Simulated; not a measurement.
# SiO₂: zone-centre modes as displacements

SiO₂, trigonal, space group P3₂21 (No. 154). The arrows show how the atoms move in two of the vibrations at the zone centre; half a period later all arrows turn round. Modes computed with PBE by linear response, at the computed lattice constants.

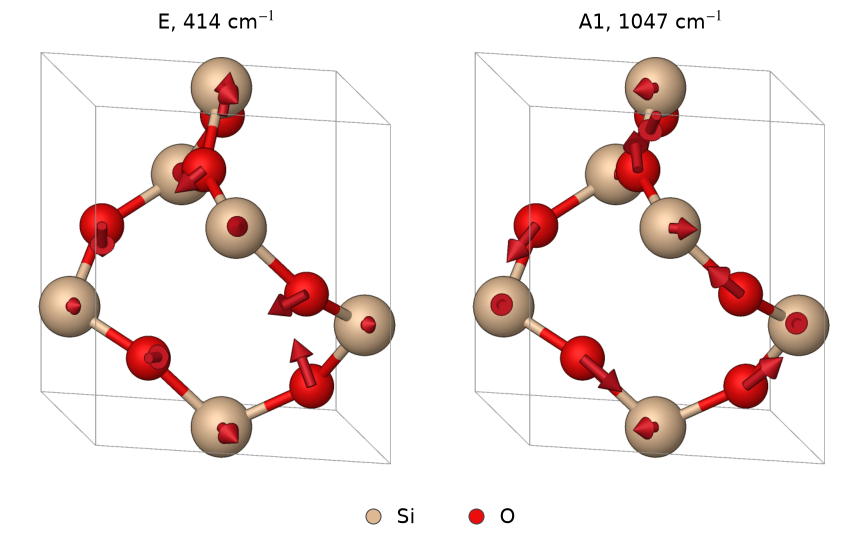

- The E mode at 414 cm⁻¹ is twofold, so the motion can also point elsewhere; in it O has 78 % of the kinetic energy. It absorbs infrared light.
- The A1 mode at 1047 cm⁻¹: O has 78 % of the kinetic energy. It absorbs no infrared light.
- The electric field that a polar vibration sets up near the zone centre splits off a longitudinal mode at a higher frequency, which isn't drawn here.

Measured cost: 48 s on 8 threads of Arm Neoverse V1, shared host (DFPT phonons, PBE, SiO2, 9 atoms, k-mesh 6×6×4, cutoff 420 eV).
